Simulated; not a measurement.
**Single-point calculation, with input and output: Cu**

System: Cu (8 atoms in the cell).
Method: DFT r2SCAN, scalar-relativistic, plane waves, PAW, no spin polarisation.

The structure derives from a Materials Project entry. It belongs to a series of runs on one base structure; here: the relaxed cell repeated 2 times. Figures and captions count atoms from 1; the log counts them from 0 in places.

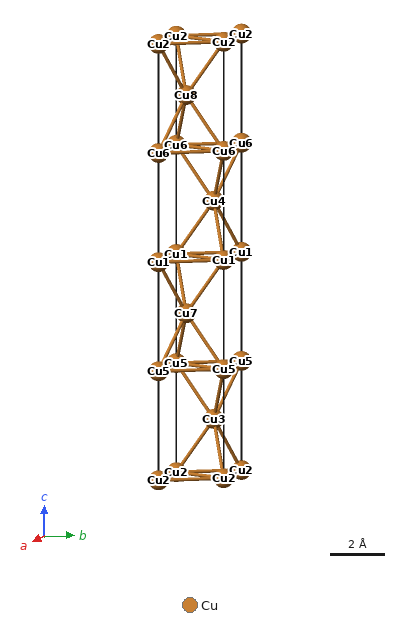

Fig. 1: The structure as given in the input (ball-and-stick view of the cell of the calculation, seen slightly off an axis; atoms are numbered from 1 in the order of the input). An atom can appear more than once, as a periodic image. Near neighbours in the periodic cell (some may lie outside the picture): Cu has 12 Cu at 2.53 Å.

The input:
```yaml
crystal:
  lattice:
    - [2.5293395076, 0.0, 0.0]
    - [-1.2646697538, 2.1904722684, 0.0]
    - [0.0, 0.0, 16.5278797093]
  atoms:
    - { symbol: Cu, position: [0.0, 0.0, 0.5] }
    - { symbol: Cu, position: [0.0, 0.0, 0.0] }
    - { symbol: Cu, position: [0.3333333333, 0.6666666667, 0.125] }
    - { symbol: Cu, position: [0.3333333333, 0.6666666667, 0.625] }
    - { symbol: Cu, position: [0.0, 0.0, 0.25] }
    - { symbol: Cu, position: [0.0, 0.0, 0.75] }
    - { symbol: Cu, position: [0.6666666667, 0.3333333333, 0.375] }
    - { symbol: Cu, position: [0.6666666667, 0.3333333333, 0.875] }
basis:
  ecutwfc: 500
kpoints:
  mp_grid: { grid: [24, 24, 4] }
hamiltonian:
  xc: r2scan
scf:
  occupations: { method: gaussian, width: 0.15 }
output:
  forces: true
  stress: true
  eigenvalues: true
```

Machine: 2 threads of Intel Xeon @ 2.70GHz, 189 GiB of memory available, shared host.

Command:
```bash
dft run input.yaml --threads 2 --pin off --max-ram 5120MiB --backend cpu --events-out ev --progress --plain --runs-dir out
```

What the program printed:
```
Engine: dft, x86_64-unknown-linux-gnu
Pseudopotentials: kind: paw
Pseudopotential: Cu, paw, valence charge 19, recommended cutoff 500 eV (meta_gga), Cu.paw
Functional definition: r2SCAN
  parameter k0 = 0.174
  parameter k1 = 0.065
  parameter a1 = 4.9479
  exchange = r2scan_x(k0 = k0, k1 = k1, a1 = a1)
  correlation = r2scan_c
Crystal: 8 atoms, lattice volume = 91.572 Å³
Basis set: ecut = 500 eV, 2311 PW (Γ), exchange–correlation on 80×80×500 points (64 copies of the dense FFT grid, shifted against one another)
Bands: 92, of which v1, the nominal top of the filled ones, is band 76 counted from 1 (75 counted from 0)
Symmetry: 48 space group operations
Space group: P63/mmc (ITA 194), of the structure as read, at distance tolerance 4.5e-5 Å
k-points: 183 of 2304
Non-local potential: Cu, projectors of the file, l = 0: 3, l = 1: 2, l = 2: 3, l = 3: 1
PAW form: soft (Blöchl's): semilocal exchange-correlation on the pseudo side does not see the compensation charge
PAW frozen core: Cu, regenerated for the run's functional (the file was generated under x = pbe(κ = 0.804, μ = 0.2195149727645171), c = pbe(β = 0.06672455060314922))
PAW one-centre angular grid: Cu, 590 points (default); XC on 160 Gauss nodes
Initial density: superposition of atomic densities (neutral atoms: chi_scale 0, normalization atom), corrected by the library's trained network
Initial wavefunctions: pseudopotential atomic-orbital guess
Functional: x = r2scan, c = r2scan; τ floored in thin density (d = 2e-4 eV/Å³)
SCF iter   1: F=—  HF=-53050.024725 eV  |F-HF|=—  |Δ(HF+E_count)|=         —  Δρ=4.02e-2  dr2=8.07e-1  dr2_τ=5.89e-3  ethr=1.77e-3  ⟨swp⟩=4.9  Hψ=53249  notcnv=0  defer=229
preconditioner: auto → Kerker (q_TF=auto, 2.969 Å⁻¹)  [metal: Δε(μ)=0.008 eV  Ē_g=11.728 eV  σ=0.150 eV  W_gap=0.03  n_scr=44 (ndim 8)  ℏωp=36.4 eV  f_vac=0.000  D(μ)=2.19/eV (n_scr^D=10)]
SCF iter   2: F=—  HF=-53049.936445 eV  |F-HF|=—  |Δ(HF+E_count)|=   8.83e-2  Δρ=1.07e-2  dr2=3.58e-2  dr2_τ=9.51e-3  ethr=5.31e-4  ⟨swp⟩=2.0  Hψ=28098  notcnv=0  defer=1780
SCF iter   3: F=—  HF=-53049.891728 eV  |F-HF|=—  |Δ(HF+E_count)|=   4.47e-2  Δρ=9.45e-3  dr2=5.45e-2  dr2_τ=3.41e-4  ethr=2.36e-5  ⟨swp⟩=2.0  Hψ=30122  notcnv=0  defer=1780
SCF iter   4: F=—  HF=-53049.878166 eV  |F-HF|=—  |Δ(HF+E_count)|=   1.36e-2  Δρ=1.79e-3  dr2=2.33e-3  dr2_τ=1.14e-4  ethr=2.36e-5  ⟨swp⟩=1.6  Hψ=20243  notcnv=0  defer=1778
SCF iter   5: F=—  HF=-53049.880086 eV  |F-HF|=—  |Δ(HF+E_count)|=   1.92e-3  Δρ=3.06e-3  dr2=5.53e-3  dr2_τ=3.33e-5  ethr=1.53e-6  ⟨swp⟩=2.0  Hψ=29237  notcnv=0  defer=1778
SCF iter   6: F=—  HF=-53049.879253 eV  |F-HF|=—  |Δ(HF+E_count)|=   8.33e-4  Δρ=6.87e-4  dr2=3.19e-4  dr2_τ=3.12e-6  ethr=1.53e-6  ⟨swp⟩=2.0  Hψ=22698  notcnv=0  defer=1778
SCF iter   7: F=—  HF=-53049.879222 eV  |F-HF|=—  |Δ(HF+E_count)|=   3.15e-5  Δρ=1.30e-4  dr2=1.35e-5  dr2_τ=7.44e-8  ethr=2.10e-7  ⟨swp⟩=2.0  Hψ=22017  notcnv=0  defer=1774
SCF iter   8: F=—  HF=-53049.879150 eV  |F-HF|=—  |Δ(HF+E_count)|=   7.16e-5  Δρ=1.95e-5  dr2=3.25e-7  dr2_τ=3.78e-9  ethr=8.88e-9  ⟨swp⟩=2.0  Hψ=23030  notcnv=0  defer=1774
SCF iter   9: F=-53049.879150 eV  HF=-53049.879150 eV  |F-HF|=9.62e-9  |Δ(HF+E_count)|=   2.20e-7  Δρ=7.43e-6  dr2=3.26e-8  dr2_τ=2.09e-10  ethr=6.58e-11  ⟨swp⟩=8.6  Hψ=76617  notcnv=0
SCF 1 converged in 9 iterations: F = -53049.879150 eV  dr2 = 3.26e-8
  greatest PAW one-centre occupation: 1.000 electrons in one spin orbital (limit 2), on the Cu atom at site 1 (counted from 0), in its partial waves of l = 0
```

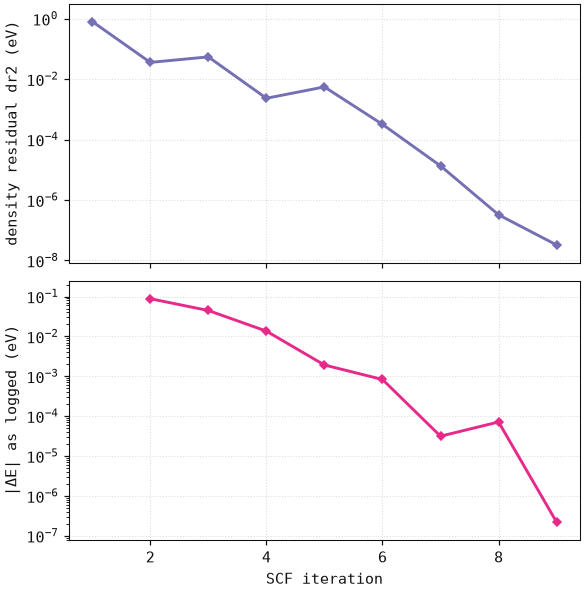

Fig. 2: Convergence of the self-consistent field: density residual dr2 and size of the energy change against the SCF iteration. The residual comes down, with one marked jump up, by a factor of about 2.5, at step 5.

```
SCF converged after 9 iterations
Free energy (F): -53049.879150 eV
Harris-Foulkes:  -53049.879150 eV  (|F-HF|=9.62e-9)
Internal energy: -53049.852642 eV  (E = F + TS)
E sigma→0 (E₀):  -53049.865896 eV
Entropy (-TS):   -0.026508 eV (-3.313 meV/atom)
Fermi energy:    17.243991 eV
--- Per-component energies (eV) ---
  E_band       = -2999.574797
  E_kinetic    = 2400.199231
  E_local      = -32026.318317  (includes V_loc(G=0)·N_el)
  E_nonlocal   = 3163.052969
  E_hartree    = 14159.742119
  E_xc         = -671.432044
  E_vxc        = -998.946357  (∫ρ·V_xc dr)
  E_paw        = -13425.010945  (= ΣΔE_a)
  E_vpaw       = -3929.001117  (= ΣTr[D̂ρ^β])
  E_aug_tail   = 0.001205  (compensation charges beyond the density's cutoff)
  E_vtau       = 71.926656  (kinetic-family band-sum trace: ∫τ·v_τ [+ j·A + Jᵃ·Aᵃ] dr)
  E_ewald      = -26647.677997
  E_core_change = -2.408864  (= ΣΔE_core)
  E_smearing   = -0.026508  (= −TS)
  E_closure    = -0.000000  (closes the sum)
  Σ components = -53049.879150   (vs F -53049.879150, Δ=0.00e0)
--- Forces (eV/Å), atoms counted from 1 ---
  atom   1  Cu     0.00000000    -0.00000000     0.00000000
  atom   2  Cu     0.00000000    -0.00000000     0.00000000
  atom   3  Cu     0.00000000     0.00000000    -0.00000000
  atom   4  Cu     0.00000000    -0.00000000    -0.00000000
  atom   5  Cu     0.00000000     0.00000000     0.00000000
  atom   6  Cu     0.00000000    -0.00000000     0.00000000
  atom   7  Cu    -0.00000000     0.00000000     0.00000000
  atom   8  Cu     0.00000000     0.00000000     0.00000000
  max |Σ_I F_I| component: 1.16e-18 eV/Å
--- Stress (GPa, compression-positive) ---
       -0.070387       0.000000       0.000000
        0.000000      -0.070387       0.000000
        0.000000       0.000000       0.089514
  P = ⅓ Tr σ = -0.0171 GPa (-0.171 kbar)
--- Band table (eV; the first three rows and the last of 183) ---
  k-point 0: bands = ["-99.2743", "-99.2721", "-99.2721", "-99.2687", "-99.2626", "-99.2592", "-99.2592", "-99.2570", "-55.1512", "-55.1332", "-55.1332", "-55.0921", "-55.0864", "-55.0465", "-55.0465", "-55.0451", "-55.0451", "-55.0440", "-55.0440", "-55.0440", "-55.0440", "-55.0399", "-55.0399", "-55.0334", "-55.0334", "-55.0293", "-55.0293", "-55.0293", "-55.0293", "-55.0269", "-55.0268", "-55.0268", "7.2617", "7.8615", "7.8615", "9.5175", "9.5212", "11.3373", "11.3373", "11.8125", "13.7472", "13.7545", "13.9117", "13.9117", "13.9927", "13.9927", "14.0107", "14.0107", "14.0284", "14.0561", "14.0561", "14.0561", "14.0561", "14.1398", "14.1398", "14.1398", "14.1398", "14.1982", "14.1982", "14.2369", "14.2369", "14.4257", "14.4257", "14.7321", "14.7321", "14.8610", "14.8610", "14.8610", "14.8610", "14.9961", "14.9961", "15.1692", "15.1692", "15.3489", "15.3489", "15.3489", "15.3489", "15.4758", "15.4758", "16.0567", "21.3620", "24.6141", "24.6141", "30.4415", "30.4428", "37.1054", "37.1054", "39.4763", "39.8162", "39.8162", "40.1873", "40.4555"]
  k-point 1: bands = ["-99.2741", "-99.2730", "-99.2711", "-99.2691", "-99.2622", "-99.2602", "-99.2583", "-99.2572", "-55.1501", "-55.1409", "-55.1238", "-55.1017", "-55.0768", "-55.0546", "-55.0463", "-55.0463", "-55.0450", "-55.0450", "-55.0427", "-55.0427", "-55.0404", "-55.0404", "-55.0374", "-55.0329", "-55.0329", "-55.0306", "-55.0306", "-55.0283", "-55.0283", "-55.0281", "-55.0270", "-55.0270", "7.2997", "7.6014", "8.1904", "9.0297", "10.0311", "10.9835", "11.5774", "11.7909", "13.7663", "13.7786", "13.8590", "13.9592", "13.9979", "13.9979", "14.0167", "14.0167", "14.0203", "14.0354", "14.0354", "14.0536", "14.0536", "14.0822", "14.1410", "14.1410", "14.1683", "14.1683", "14.1891", "14.1891", "14.2275", "14.2275", "14.7432", "14.7432", "14.8148", "14.8148", "14.8966", "14.9067", "14.9067", "14.9818", "14.9818", "15.1885", "15.1885", "15.2913", "15.2913", "15.4006", "15.4006", "15.4669", "15.4669", "15.8723", "21.6401", "23.4038", "25.9486", "28.8780", "32.0585", "35.4071", "38.7437", "39.4986", "39.6704", "40.0253", "40.1114", "40.4850"]
  k-point 2: bands = ["-99.2737", "-99.2737", "-99.2700", "-99.2700", "-99.2613", "-99.2613", "-99.2576", "-99.2576", "-55.1466", "-55.1466", "-55.1132", "-55.1132", "-55.0653", "-55.0653", "-55.0458", "-55.0458", "-55.0458", "-55.0458", "-55.0415", "-55.0415", "-55.0415", "-55.0415", "-55.0318", "-55.0318", "-55.0318", "-55.0318", "-55.0316", "-55.0316", "-55.0275", "-55.0275", "-55.0275", "-55.0275", "7.4134", "7.4134", "8.5825", "8.5825", "10.5336", "10.5336", "11.7193", "11.7193", "13.8076", "13.8076", "13.8760", "13.8760", "13.9965", "13.9965", "14.0131", "14.0131", "14.0131", "14.0131", "14.0332", "14.0332", "14.0332", "14.0332", "14.1659", "14.1659", "14.1659", "14.1659", "14.2021", "14.2021", "14.2021", "14.2021", "14.7733", "14.7733", "14.7733", "14.7733", "14.9484", "14.9484", "14.9484", "14.9484", "15.2345", "15.2345", "15.2345", "15.2345", "15.4241", "15.4241", "15.4411", "15.4411", "15.4411", "15.4411", "22.3758", "22.3758", "27.3760", "27.3760", "33.7176", "33.7176", "39.5641", "39.5641", "39.8428", "39.8428", "40.5720", "40.5720"]
  k-point 182: bands = ["-99.2566", "-99.2566", "-99.2566", "-99.2566", "-99.2505", "-99.2505", "-99.2505", "-99.2505", "-55.1236", "-55.1236", "-55.1230", "-55.1230", "-55.1230", "-55.1230", "-55.1109", "-55.1109", "-55.1109", "-55.1109", "-55.1067", "-55.1067", "-55.0923", "-55.0923", "-55.0923", "-55.0923", "-55.0725", "-55.0725", "-55.0595", "-55.0595", "-55.0595", "-55.0595", "-55.0555", "-55.0555", "12.9010", "12.9010", "12.9010", "12.9010", "12.9236", "12.9236", "13.0162", "13.0162", "13.0162", "13.0162", "13.0368", "13.0368", "13.1609", "13.1609", "13.1609", "13.1609", "13.7373", "13.7373", "13.7719", "13.7719", "13.7719", "13.7719", "13.8354", "13.8354", "14.5838", "14.5838", "14.5838", "14.5838", "14.9588", "14.9588", "14.9588", "14.9588", "15.3341", "15.3341", "15.4261", "15.4261", "15.4330", "15.4330", "15.4330", "15.4330", "20.6775", "20.6775", "20.6775", "20.6775", "20.9732", "20.9732", "21.3835", "21.3835", "21.9039", "21.9039", "21.9039", "21.9039", "24.2993", "24.2993", "24.2993", "24.2993", "25.1629", "25.1629", "27.6854", "27.6854"]
```

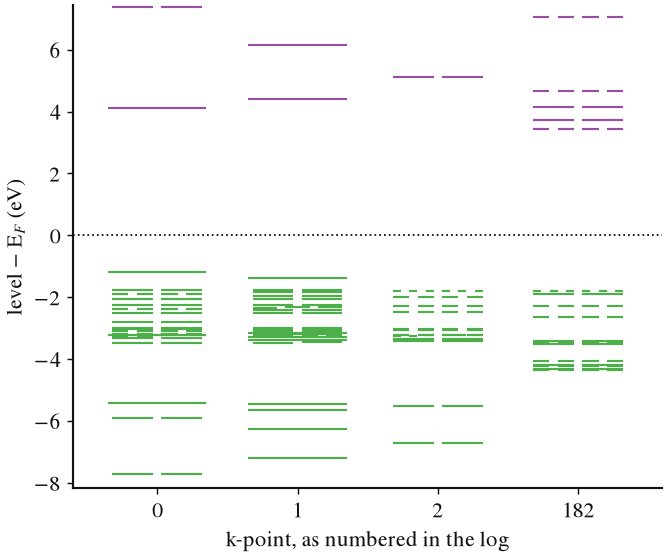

Fig. 3: Kohn–Sham levels near the Fermi level (dotted) at the few k-points that the log prints; levels within 0.02 eV of each other stand side by side. The system is metallic on the full mesh.

Results in brief:

```tsv
quantity	value
outcome	converged
space group (tolerance 0.01 Å)	P6₃/mmc (194)
electrons treated	152
free energy	−53049.8792 eV
Fermi energy	17.244 eV
gap on the k-point mesh	none (metallic)
pressure	−0.02 GPa
largest force (length of the vector)	under 0.001 eV/Å
wall time	1.7 min (CPU time 3.4 min)
peak memory	1.5 GiB
```
